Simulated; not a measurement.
# TiRh: from a guess to a relaxed structure

The task: take a trial cell of TiRh to zero force and stress.

Computed with an electronic-structure code (DFT PBE, scalar-relativistic, plane waves, PAW, unless a step's input says otherwise).

**1. The starting structure**

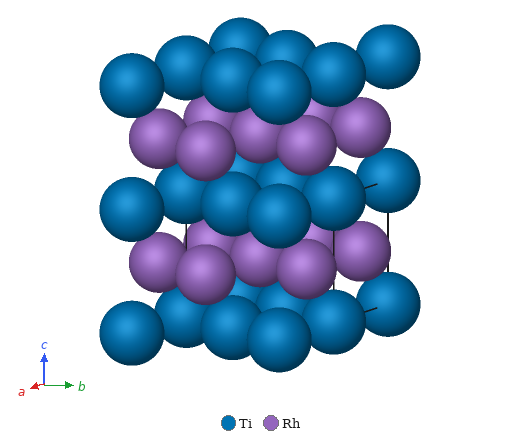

Start, viewed slightly off an axis; titanium blue, rhodium purple. 2×1×2 cells are drawn. Atoms on the faces are drawn again on the opposite ones. The cell drawn here is the conventional one.

As a file:

```cif
data_structure
_symmetry_space_group_name_H-M 'Cmmm'
_symmetry_Int_Tables_number 65
_cell_length_a 3.9833
_cell_length_b 4.0131
_cell_length_c 3.1841
_cell_angle_alpha 90.000
_cell_angle_beta 90.000
_cell_angle_gamma 90.000
_cell_volume 50.90
loop_
_atom_site_label
_atom_site_type_symbol
_atom_site_symmetry_multiplicity
_atom_site_Wyckoff_symbol
_atom_site_fract_x
_atom_site_fract_y
_atom_site_fract_z
_atom_site_occupancy
Ti1 Ti 2 a 0.00000 0.00000 0.00000 1
Rh1 Rh 2 c 0.50000 0.00000 0.50000 1
```

The cell is invented: species swapped into a database cell of AlNi (Cmmm, No. 65), with Ti on the Al sites and Rh on the Ni sites. Its size is a rough estimate.

**2. The guess as it stands, on a coarse mesh**

input.yaml reads:

```yaml
crystal:
  lattice:
    - [1.99164325, -2.00653538, 0.0]
    - [1.99164325, 2.00653538, 0.0]
    - [0.0, 0.0, 3.18408115]
  atoms:
    - { symbol: Ti, position: [0.0, 0.0, 0.0] }
    - { symbol: Rh, position: [0.5, 0.5, 0.5] }
basis:
  ecutwfc: 420
kpoints:
  mp_grid: { grid: [6, 6, 6] }
hamiltonian:
  xc: pbe
scf:
  occupations: { method: gaussian, width: 0.1 }
  lower_state_search: "off"
output:
  forces: true
  stress: true
  eigenvalues: true
```

Command:

```bash
> dft run input.yaml --threads 1 --pin off --max-ram 2560MiB --backend cpu --events-out ev --progress --plain --runs-dir out
```

The program printed, shortened:

```text
[...]
SCF converged after 6 iterations
Free energy (F): -8903.457580 eV
[...]
E sigma→0 (E₀):  -8903.448676 eV
Entropy (-TS):   -0.017807 eV (-8.904 meV/atom)
Fermi energy:    22.444701 eV
[...]
--- Forces (eV/Å), atoms counted from 1 ---
  atom   1  Ti     0.00000000     0.00000000     0.00000000
  atom   2  Rh    -0.00000000    -0.00000000     0.00000000
[...]
--- Stress (GPa, compression-positive) ---
       44.566305       0.000000      -0.000000
        0.000000      43.214951      -0.000000
       -0.000000      -0.000000      46.228773
  P = ⅓ Tr σ = 44.6700 GPa (446.700 kbar)
--- Band table (eV; the first three rows and the last of 52) ---
  k-point 0: bands = ["-56.9299", "-34.7769", "-24.8454", "-24.7591", "-24.7512", "-10.9922", "-10.8253", "-10.8208", "14.2385", "15.8842", "16.0561", "19.3427", "19.4255", "20.2696", "22.6973", "23.8866", "25.5178", "25.6173", "25.7002"]
[...]
```

It took 3 s on 1 thread of Intel Xeon at 2.50GHz (Skylake/Cascade Lake), shared host; peak memory 0.33 GiB.

The probe gives pressure 44.7 GPa, largest force 0.00 eV/Å, gap on this mesh none (metal). A guess like this is first relaxed loosely on the coarse mesh.

**3. Rough relaxation on the coarse mesh**

Edit input.yaml of step 2 so:

```diff
@@ -21 +21,6 @@
   eigenvalues: true
+relax:
+  adjacent_minimum: "off"
+  f_tol: 0.04
+  max_steps: 70
+  cell: { stress_tol: 0.4 }
```

Command:

```bash
> dft run input.yaml --threads 1 --pin off --max-ram 2560MiB --backend cpu --events-out ev --progress --plain --runs-dir out
```

The program printed:

```text
Warning: RAYON_NUM_THREADS=1 ignored (pool sized by the plan → 1); use --threads N
Engine: dft, x86_64-unknown-linux-gnu
Pseudopotentials: kind: paw
Pseudopotential: Ti, paw, valence charge 12, recommended cutoff 420 eV (normal), Ti.paw
Pseudopotential: Rh, paw, valence charge 17, recommended cutoff 420 eV (normal), Rh.paw
Functional definition: PBE
  parameter kappa = 0.804
  parameter beta = 0.06672455060314922
  exchange = pbe_x(kappa = kappa, mu = beta*pi^2/3)
  correlation = pbe_c(beta = beta)
Crystal: 2 atoms, lattice volume = 25.449 Å³
Basis set: ecut = 420 eV, 495 PW (Γ), exchange–correlation on 40×40×48 points (8 copies of the dense FFT grid, shifted against one another)
Bands: 19, of which v1, the nominal top of the filled ones, is band 15 counted from 1 (14 counted from 0)
Symmetry: 8 space group operations
Space group: Cmmm (ITA 65), of the structure as read, at distance tolerance 2.9e-5 Å
k-points: 52 of 216
Non-local potential: Ti, projectors of the file, l = 0: 3, l = 1: 2, l = 2: 3, l = 3: 1
Non-local potential: Rh, projectors of the file, l = 0: 3, l = 1: 2, l = 2: 2, l = 3: 1
PAW form: soft (Blöchl's): semilocal exchange-correlation on the pseudo side does not see the compensation charge
PAW one-centre angular grid: Ti, 590 points (default); XC on 64 Gauss nodes
PAW one-centre angular grid: Rh, 590 points (default); XC on 64 Gauss nodes
Initial density: superposition of atomic densities (neutral atoms: chi_scale 0, normalization atom), corrected by the library's trained network
Initial wavefunctions: pseudopotential atomic-orbital guess
Functional: x = pbe(κ = 0.804, μ = 0.2195149727645171), c = pbe(β = 0.06672455060314922)
SCF iter   1: F=—  HF=-8903.460071 eV  |F-HF|=—  |Δ(HF+E_count)|=         —  Δρ=9.38e-3  dr2=1.87e-2  ethr=1.77e-3  ⟨swp⟩=4.2  Hψ=3854  notcnv=0
preconditioner: auto → none  [metal: Δε(μ)=0.018 eV  Ē_g=5.606 eV  σ=0.100 eV  W_gap=0.10  n_scr=6 (ndim 8)  ℏωp=26.5 eV  f_vac=0.000  D(μ)=3.71/eV (n_scr^D=64)  sad-step TF]
SCF iter   2: F=—  HF=-8903.458609 eV  |F-HF|=—  |Δ(HF+E_count)|=   1.46e-3  Δρ=5.04e-3  dr2=7.10e-3  ethr=6.44e-5  ⟨swp⟩=1.0  Hψ=1404  notcnv=0
SCF iter   3: F=—  HF=-8903.457610 eV  |F-HF|=—  |Δ(HF+E_count)|=   9.98e-4  Δρ=6.22e-4  dr2=1.32e-4  ethr=2.45e-5  ⟨swp⟩=1.9  Hψ=1167  notcnv=0
SCF iter   4: F=—  HF=-8903.457610 eV  |F-HF|=—  |Δ(HF+E_count)|=   5.23e-7  Δρ=2.10e-4  dr2=8.77e-6  ethr=4.56e-7  ⟨swp⟩=2.0  Hψ=1202  notcnv=0
SCF iter   5: F=—  HF=-8903.457580 eV  |F-HF|=—  |Δ(HF+E_count)|=   2.99e-5  Δρ=4.10e-5  dr2=2.60e-7  ethr=3.02e-8  ⟨swp⟩=2.9  Hψ=1718  notcnv=0
SCF iter   6: F=-8903.457580 eV  HF=-8903.457580 eV  |F-HF|=9.15e-10  |Δ(HF+E_count)|=   2.07e-8  Δρ=5.59e-6  dr2=3.19e-9  ethr=3.45e-10  ⟨swp⟩=4.8  Hψ=3578  notcnv=0
SCF 1 converged in 6 iterations: F = -8903.457580 eV  dr2 = 3.19e-9
relax step   1: F+E_penalty+E_count = -8903.45757990 eV  Δ(F+E_penalty+E_count) = +0.000e0 eV  max|allowed force component| = 7.902e-29 eV/Å  Δτ_max = 0.0000 Å  P = +44.670 GPa  Ω = 25.449 Å³  (6 SCF iters, dr2 threshold 1.00e-7 eV, accepted)
Crystal: 2 atoms, lattice volume = 29.179 Å³
Basis set: ecut = 420 eV, 559 PW (Γ), exchange–correlation on 40×40×48 points (8 copies of the dense FFT grid, shifted against one another)
Initial density: handed on by an earlier stage of this run
Initial wavefunctions: those handed on with the density
SCF iter   1: F=—  HF=-8904.149347 eV  |F-HF|=—  |Δ(HF+E_count)|=         —  Δρ=5.63e-2  dr2=1.55e0  ethr=3.10e-3  ⟨swp⟩=4.2  Hψ=3985  notcnv=0
preconditioner: auto → none  [metal: Δε(μ)=0.006 eV  Ē_g=5.101 eV  σ=0.100 eV  W_gap=0.03  n_scr=6 (ndim 8)  ℏωp=24.8 eV  f_vac=0.000  D(μ)=3.39/eV (n_scr^D=40)]
SCF iter   2: F=—  HF=-8904.010654 eV  |F-HF|=—  |Δ(HF+E_count)|=   1.39e-1  Δρ=1.79e-2  dr2=1.51e-1  ethr=3.10e-3  ⟨swp⟩=1.9  Hψ=1518  notcnv=0  defer=9
SCF iter   3: F=—  HF=-8903.991985 eV  |F-HF|=—  |Δ(HF+E_count)|=   1.87e-2  Δρ=5.33e-3  dr2=1.45e-2  ethr=5.20e-4  ⟨swp⟩=2.0  Hψ=1285  notcnv=0  defer=10
SCF iter   4: F=—  HF=-8903.990725 eV  |F-HF|=—  |Δ(HF+E_count)|=   1.26e-3  Δρ=1.14e-3  dr2=1.16e-4  ethr=4.99e-5  ⟨swp⟩=1.4  Hψ=1003  notcnv=0  defer=10
SCF iter   5: F=—  HF=-8903.990748 eV  |F-HF|=—  |Δ(HF+E_count)|=   2.37e-5  Δρ=3.19e-4  dr2=3.41e-5  ethr=4.01e-7  ⟨swp⟩=2.3  Hψ=1542  notcnv=0  defer=10
SCF iter   6: F=—  HF=-8903.990745 eV  |F-HF|=—  |Δ(HF+E_count)|=   3.50e-6  Δρ=7.70e-5  dr2=2.32e-6  ethr=1.18e-7  ⟨swp⟩=1.3  Hψ=997  notcnv=0  defer=10
SCF iter   7: F=-8903.990745 eV  HF=-8903.990745 eV  |F-HF|=5.61e-9  |Δ(HF+E_count)|=   1.54e-7  Δρ=7.85e-6  dr2=1.11e-8  ethr=6.90e-10  ⟨swp⟩=5.7  Hψ=4343  notcnv=0
SCF 2 converged in 7 iterations: F = -8903.990745 eV  dr2 = 1.11e-8
relax step   2: F+E_penalty+E_count = -8903.99074461 eV  Δ(F+E_penalty+E_count) = -5.332e-1 eV  max|allowed force component| = 1.282e-29 eV/Å  Δτ_max = 0.0000 Å  P = +5.541 GPa  Ω = 29.179 Å³  energy of the carried Pulay correction = -2.221e-3 eV  (7 SCF iters, dr2 threshold 2.00e-7 eV, accepted)
Crystal: 2 atoms, lattice volume = 29.793 Å³
Basis set: ecut = 420 eV, 575 PW (Γ), exchange–correlation on 40×40×48 points (8 copies of the dense FFT grid, shifted against one another)
iter 1 solved again at ethr=9.90e-5 eV; its pass at ethr=3.10e-3 eV (dr2=2.87e-2 eV) is discarded
SCF iter   1: F=—  HF=-8904.007190 eV  |F-HF|=—  |Δ(HF+E_count)|=         —  Δρ=7.75e-3  dr2=3.02e-2  ethr=9.90e-5  ⟨swp⟩=1.0  Hψ=5119  notcnv=0
preconditioner: auto → none  [metal: Δε(μ)=0.002 eV  Ē_g=4.700 eV  σ=0.100 eV  W_gap=0.01  n_scr=6 (ndim 8)  ℏωp=24.5 eV  f_vac=0.000  D(μ)=3.40/eV (n_scr^D=40)]
SCF iter   2: F=—  HF=-8904.004678 eV  |F-HF|=—  |Δ(HF+E_count)|=   2.51e-3  Δρ=2.85e-3  dr2=4.18e-3  ethr=9.90e-5  ⟨swp⟩=1.0  Hψ=988  notcnv=0
SCF iter   3: F=—  HF=-8904.004251 eV  |F-HF|=—  |Δ(HF+E_count)|=   4.27e-4  Δρ=7.85e-4  dr2=3.05e-4  ethr=1.44e-5  ⟨swp⟩=1.5  Hψ=1021  notcnv=0
SCF iter   4: F=—  HF=-8904.004224 eV  |F-HF|=—  |Δ(HF+E_count)|=   2.72e-5  Δρ=1.41e-4  dr2=1.45e-6  ethr=1.05e-6  ⟨swp⟩=1.4  Hψ=1032  notcnv=0
SCF iter   5: F=—  HF=-8904.004239 eV  |F-HF|=—  |Δ(HF+E_count)|=   1.48e-5  Δρ=1.92e-5  dr2=1.08e-7  ethr=4.99e-9  ⟨swp⟩=2.4  Hψ=1491  notcnv=0
SCF iter   6: F=-8904.004239 eV  HF=-8904.004239 eV  |F-HF|=1.12e-9  |Δ(HF+E_count)|=   5.01e-9  Δρ=4.55e-6  dr2=2.62e-9  ethr=3.72e-10  ⟨swp⟩=2.7  Hψ=3352  notcnv=0
the search or the solves at the SCF's close seem to have found levels that the self-consistency loop had missed (the run counts 1). By its estimate they hold under 1e-12 electrons; where the run keeps them, the occupations were computed again with them
SCF 3 converged in 6 iterations: F = -8904.004239 eV  dr2 = 2.62e-9
relax step   3: F+E_penalty+E_count = -8904.00423855 eV  Δ(F+E_penalty+E_count) = -1.349e-2 eV  max|allowed force component| = 6.114e-30 eV/Å  Δτ_max = 0.0000 Å  P = +1.153 GPa  Ω = 29.793 Å³  energy of the carried Pulay correction = -2.553e-3 eV  (6 SCF iters, dr2 threshold 2.00e-7 eV, accepted)
[... 11 lines left out ...]
relax step   4: F+E_penalty+E_count = -8904.00739155 eV  Δ(F+E_penalty+E_count) = -3.153e-3 eV  max|allowed force component| = 1.972e-31 eV/Å  Δτ_max = 0.0000 Å  P = -0.447 GPa  Ω = 30.013 Å³  energy of the carried Pulay correction = -2.659e-3 eV  (6 SCF iters, dr2 threshold 2.00e-7 eV, accepted)
[... 12 lines left out ...]
relax step   5: F+E_penalty+E_count = -8904.00228726 eV  Δ(F+E_penalty+E_count) = +5.104e-3 eV  max|allowed force component| = 5.206e-29 eV/Å  Δτ_max = 0.0000 Å  P = -1.505 GPa  Ω = 30.144 Å³  energy of the carried Pulay correction = -2.701e-3 eV  (6 SCF iters, dr2 threshold 2.00e-7 eV, rejected (line search))
[... 10 lines left out ...]
relax step   6: F+E_penalty+E_count = -8904.00839710 eV  Δ(F+E_penalty+E_count) = -1.006e-3 eV  max|allowed force component| = 2.544e-29 eV/Å  Δτ_max = 0.0000 Å  P = +0.017 GPa  Ω = 29.927 Å³  energy of the carried Pulay correction = -2.601e-3 eV  (6 SCF iters, accepted)
[... 11 lines left out ...]
relax step   7: F+E_penalty+E_count = -8904.01292005 eV  Δ(F+E_penalty+E_count) = -4.523e-3 eV  max|allowed force component| = 1.242e-29 eV/Å  Δτ_max = 0.0000 Å  P = +0.298 GPa  Ω = 29.927 Å³  stress off target by 4.26e-1 GPa  SCF on the basis re-selected at this cell (its energy is not comparable with the rows above)  (6 SCF iters)
[... 13 lines left out ...]
relax step   8: F+E_penalty+E_count = -8904.01297532 eV  Δ(F+E_penalty+E_count) = -5.527e-5 eV  max|allowed force component| = 1.282e-29 eV/Å  Δτ_max = 0.0000 Å  P = +0.004 GPa  Ω = 29.974 Å³  energy of the carried Pulay correction = -1.983e-5 eV  (6 SCF iters, dr2 threshold 2.00e-7 eV, accepted)
iter 1 solved again at ethr=2.29e-9 eV; its pass at ethr=3.10e-3 eV (dr2=6.64e-7 eV) is discarded
SCF iter   1: F=—  HF=-8904.012982 eV  |F-HF|=—  |Δ(HF+E_count)|=         —  Δρ=1.06e-5  dr2=2.25e-9  ethr=2.29e-9  ⟨swp⟩=4.0  Hψ=7231  notcnv=0
preconditioner: auto → none  [metal: Δε(μ)=0.022 eV  Ē_g=4.634 eV  σ=0.100 eV  W_gap=0.12  n_scr=6 (ndim 8)  ℏωp=24.5 eV  f_vac=0.000  D(μ)=2.92/eV (n_scr^D=28)]
iter 2 did not close the SCF: its close was put off for the readings that it lacked (scf_convergence_deferred on its scf_iter line)
SCF iter   2: F=-8904.013000 eV  HF=-8904.013000 eV  |F-HF|=1.51e-8  |Δ(HF+E_count)|=   1.79e-5  Δρ=5.21e-6  dr2=6.31e-10  ethr=7.74e-12  ⟨swp⟩=2.0  Hψ=1761  notcnv=0
iter 3 did not close the SCF: its close was put off for the readings that it lacked (scf_convergence_deferred on its scf_iter line)
SCF iter   3: F=-8904.013000 eV  HF=-8904.013000 eV  |F-HF|=3.08e-9  |Δ(HF+E_count)|=   1.22e-8  Δρ=2.31e-6  dr2=1.07e-10  ethr=2.17e-12  ⟨swp⟩=1.0  Hψ=988  notcnv=0
iter 4 did not close the SCF: its close was put off for the readings that it lacked (scf_convergence_deferred on its scf_iter line)
SCF iter   4: F=-8904.013000 eV  HF=-8904.013000 eV  |F-HF|=5.46e-12  |Δ(HF+E_count)|=   3.11e-9  Δρ=2.17e-7  dr2=6.80e-12  ethr=1.00e-12  ⟨swp⟩=1.5  Hψ=1256  notcnv=0
iter 5 did not close the SCF: its close was put off for the readings that it lacked (scf_convergence_deferred on its scf_iter line)
SCF iter   5: F=-8904.013000 eV  HF=-8904.013000 eV  |F-HF|=1.82e-12  |Δ(HF+E_count)|=  7.28e-12  Δρ=5.72e-8  dr2=2.69e-13  ethr=1.00e-12  ⟨swp⟩=1.0  Hψ=988  notcnv=0
SCF iter   6: F=-8904.013000 eV  HF=-8904.013000 eV  |F-HF|=0.00e0  |Δ(HF+E_count)|=  1.82e-12  Δρ=9.58e-9  dr2=9.48e-15  ethr=1.00e-12  ⟨swp⟩=1.0  Hψ=2184  notcnv=0
SCF 9 converged in 6 iterations: F = -8904.013000 eV  dr2 = 9.48e-15
relax step   9: F+E_penalty+E_count = -8904.01299960 eV  Δ(F+E_penalty+E_count) = -2.428e-5 eV  max|allowed force component| = 1.282e-29 eV/Å  Δτ_max = 0.0000 Å  P = +0.003 GPa  Ω = 29.974 Å³  stress off target by 5.93e-2 GPa  SCF on the basis re-selected at this cell (its energy is not comparable with the rows above)  (6 SCF iters)
basis re-selected at this cell: Δ(F+E_penalty+E_count) = -2.428e-5 eV, ΔP = -0.001 GPa vs the last step (what re-selecting the basis moved, of the pressure what is left beyond the Pulay correction that the steps carried, after the strain that the cell walked since its last selection, with what the two solves' SCF thresholds leave and, on support functions, any second-order correction that the steps lacked; it is no measure of the basis error at this ecutwfc). This SCF's stress stands 5.93e-2 GPa from its target on what of the cell is left free (relax.cell.stress_tol is 4.00e-1 GPa) and its largest allowed force component is 1.28e-29 eV/Å (relax.f_tol is 4.00e-2 eV/Å): within both
SCF converged after 6 iterations
Free energy (F): -8904.013000 eV
Harris-Foulkes:  -8904.013000 eV  (|F-HF|=0.00e0)
Internal energy: -8903.998416 eV  (E = F + TS)
E sigma→0 (E₀):  -8904.005708 eV
Entropy (-TS):   -0.014583 eV (-7.292 meV/atom)
Fermi energy:    18.348538 eV
--- Per-component energies (eV) ---
  E_band       = -261.084067
  E_kinetic    = 846.366678
  E_local      = -2481.066267  (includes V_loc(G=0)·N_el)
  E_nonlocal   = 361.272865
  E_hartree    = 927.708760
  E_xc         = -320.346014
  E_vxc        = -401.808336  (∫ρ·V_xc dr)
  E_paw        = -4633.987775  (= ΣΔE_a)
  E_vpaw       = -441.267494  (= ΣTr[D̂ρ^β])
  E_aug_tail   = 0.000966  (compensation charges beyond the density's cutoff)
  E_ewald      = -3603.947629
  E_smearing   = -0.014583  (= −TS)
  E_closure    = -0.000000  (closes the sum)
  Σ components = -8904.013000   (vs F -8904.013000, Δ=0.00e0)
--- Forces (eV/Å), atoms counted from 1 ---
  atom   1  Ti    -0.00000000     0.00000000     0.00000000
  atom   2  Rh     0.00000000     0.00000000     0.00000000
  max |Σ_I F_I| component: 2.48e-29 eV/Å
--- Stress (GPa, compression-positive) ---
       -0.022369       0.000000       0.000000
        0.000000      -0.028768       0.000000
        0.000000       0.000000       0.059274
  P = ⅓ Tr σ = 0.0027 GPa (0.027 kbar)
--- Band table (eV; the first three rows and the last of 52) ---
  k-point 0: bands = ["-60.4408", "-39.0031", "-28.3205", "-28.2704", "-28.2704", "-15.2117", "-15.0849", "-15.0849", "11.0153", "13.2268", "13.4059", "15.9826", "15.9831", "16.8500", "18.5330", "19.6747", "20.9481", "21.0630", "21.0635"]
  k-point 1: bands = ["-60.4405", "-39.0028", "-28.3243", "-28.2696", "-28.2695", "-15.2343", "-15.0859", "-15.0859", "11.4440", "13.4650", "13.5691", "16.0381", "16.0385", "16.9239", "18.2154", "19.5102", "20.5727", "20.5730", "20.8269"]
  k-point 2: bands = ["-60.4398", "-39.0023", "-28.3318", "-28.2679", "-28.2679", "-15.2792", "-15.0879", "-15.0878", "12.5360", "13.9663", "14.0268", "16.1780", "16.1782", "17.0857", "17.5244", "18.6582", "19.7268", "19.7269", "20.5719"]
  k-point 51: bands = ["-60.4169", "-38.9296", "-28.4046", "-28.4046", "-28.3127", "-15.3686", "-15.3686", "-15.2298", "14.0708", "14.6117", "14.6119", "16.2936", "16.9385", "16.9388", "17.2922", "18.1472", "20.5645", "21.3624", "27.0772"]
--- Relaxed structure (7 steps of the walk, 6 accepted, 2 SCFs on fresh bases) ---
  F+E_penalty+E_count = -8904.01299960 eV   max|allowed force component| = 1.282e-29 eV/Å   (the final SCF, on the basis selected at the relaxed cell)
  cell:  # Å, volume = 29.9742 Å³
    - [2.0845959204422737, -2.0847119791280626, 4.7490598413892616e-33]
    - [2.0845959204422737, 2.0847119791280626, 7.639423514619152e-33]
    - [9.902861953553962e-33, 2.293294347138812e-33, 3.4486574316039835]
  atoms:
    - { symbol: Ti, position: [3.704612699832705e-34, -1.7994041417968495e-34, -2.1413839572187e-82] }
    - { symbol: Rh, position: [0.5, 0.5, 0.5] }
```

Run time: 30 s. Hardware: 1 thread of Intel Xeon at 2.50GHz (Skylake/Cascade Lake), shared host; peak memory 0.36 GiB.

Relaxation path:

| step | energy from step 1 (eV/cell) | largest force component (eV/Å) | pressure (GPa) | volume (Å³) |
| --- | --- | --- | --- | --- |
| 1 | 0.0000 | 0.0000 | 44.67 | 25.45 |
| 2 | -0.5332 | 0.0000 | 5.54 | 29.18 |
| 3 | -0.5467 | 0.0000 | 1.15 | 29.79 |
| 4 | -0.5498 | 0.0000 | -0.45 | 30.01 |
| 5 | -0.5447 | 0.0000 | -1.50 | 30.14 |
| 6 | -0.5508 | 0.0000 | 0.02 | 29.93 |
| 7 | -0.5553 | 0.0000 | 0.30 | 29.93 |
| 8 | -0.5554 | 0.0000 | 0.00 | 29.97 |
| 9 | -0.5554 | 0.0000 | 0.00 | 29.97 |

Step 1 is the start. Steps 7, 9 each repeat the geometry before them on a plane-wave basis chosen anew, so the energy can jump there without any move. Step 5 was tried and not accepted.

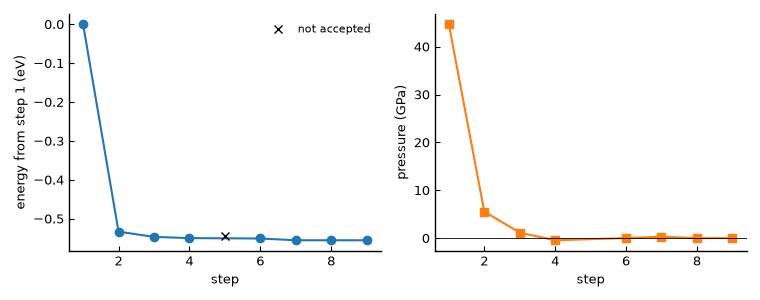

Energy and pressure along the relaxation.

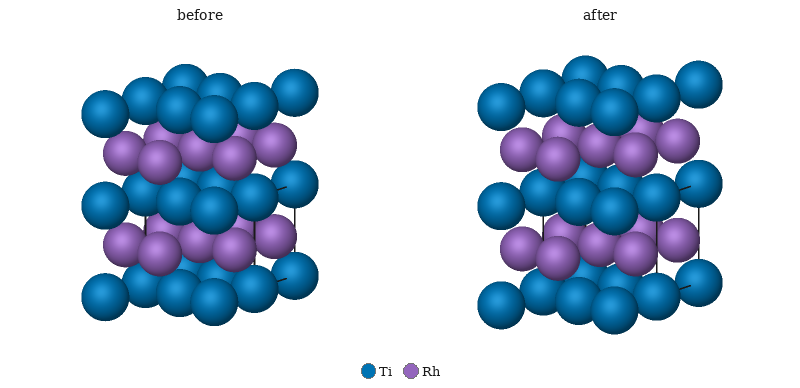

Before and after, at one scale.

Lengths and angles in the start's conventional setting:

|  | before | after | change |
| --- | --- | --- | --- |
| a (Å) | 3.983 | 4.169 | +4.7 % |
| b (Å) | 4.013 | 4.169 | +3.9 % |
| c (Å) | 3.184 | 3.449 | +8.3 % |
| volume (Å³/atom) | 12.72 | 14.99 | +17.8 % |
| shortest distance (Å) | 2.550 | 2.705 | +6.1 % |
| space group (0.01 Å) | Cmmm | P4/mmm | changed |

**4. Spin check on a coarse mesh**

input.yaml reads:

```yaml
crystal:
  lattice:
    - [2.9481458898, 0.0, 0.0]
    - [0.0, 2.9481458898, 0.0]
    - [0.0, 0.0, 3.4486574316]
  atoms:
    - { symbol: Ti, position: [0.0, 0.0, 0.0], spin: 1.0 }
    - { symbol: Rh, position: [0.5, 0.5, 0.5], spin: 1.0 }
basis:
  ecutwfc: 420
kpoints:
  mp_grid: { grid: [6, 6, 6] }
hamiltonian:
  xc: pbe
scf:
  occupations: { method: gaussian, width: 0.1 }
  lower_state_search: "off"
output:
  forces: true
  stress: true
  eigenvalues: true
  populations: true
magnetization:
  spin_polarized: true
```

Command:

```bash
> dft run input.yaml --threads 1 --pin off --max-ram 2560MiB --backend cpu --events-out ev --progress --plain --runs-dir out
```

The program printed, shortened:

```text
[...]
SCF converged after 21 iterations
Magnetization: -0.0000 μB (14.5000 up, 14.5000 down)
Absolute magnetization: 0.0000 μB (∫|ρ↑−ρ↓|, with the PAW one-centre terms)
Spin contamination: 0.0000 ħ² per cell (⟨S²⟩ above its minimum at these occupations)
Per-site moments (μB) at R_I (Å): [(-6.631445308237867e-6, 1.1159700634105236), (-7.505580603610094e-7, 1.1159700634105236)]
Free energy (F): -8904.013000 eV
[...]
E sigma→0 (E₀):  -8904.005709 eV
Entropy (-TS):   -0.014583 eV (-7.292 meV/atom)
Fermi energy:    18.348538 eV
[...]
--- Forces (eV/Å), atoms counted from 1 ---
  atom   1  Ti    -0.00000000     0.00000000     0.00000000
  atom   2  Rh     0.00000000     0.00000000     0.00000000
[...]
--- Stress (GPa, compression-positive) ---
       -0.025624       0.000000       0.000000
        0.000000      -0.025624       0.000000
        0.000000       0.000000       0.059111
  P = ⅓ Tr σ = 0.0026 GPa (0.026 kbar)
--- Band table (eV; the first three rows and the last of 80) ---
  k-point 0 ↑: bands = ["-60.4408", "-39.0031", "-28.3205", "-28.2704", "-28.2704", "-15.2117", "-15.0849", "-15.0849", "11.0153", "13.2268", "13.4059", "15.9829", "15.9829", "16.8500", "18.5330", "19.6747", "20.9481", "21.0633", "21.0633", "24.1732"]
[...]
--- Löwdin populations: 2 sites ---
  site symbol       q [e]    m [muB]
     0     Ti     11.6483    -0.0000
     1     Rh     17.1150    -0.0000
  spilling = 0.008163 (of n_electrons = 29.000000)
```

Run time: 13 s. Hardware: 1 thread of Intel Xeon at 2.50GHz (Skylake/Cascade Lake), shared host; peak memory 0.34 GiB.

Per atom:

```
atom  Löwdin electrons
 Ti1             11.65
 Rh2             17.12
```

The Löwdin counts miss 0.24 of the 29 electrons, which the atomic orbitals do not span, so they are no charges.

The same cell is solved with trial moments on Rh and Ti. The largest site moment that stays is 0.00 μB and the cell's total 0.00 μB. The workflow keeps spin only above 0.25 μB on a site, so the next run goes without spin.

[end of part 1 of 2]
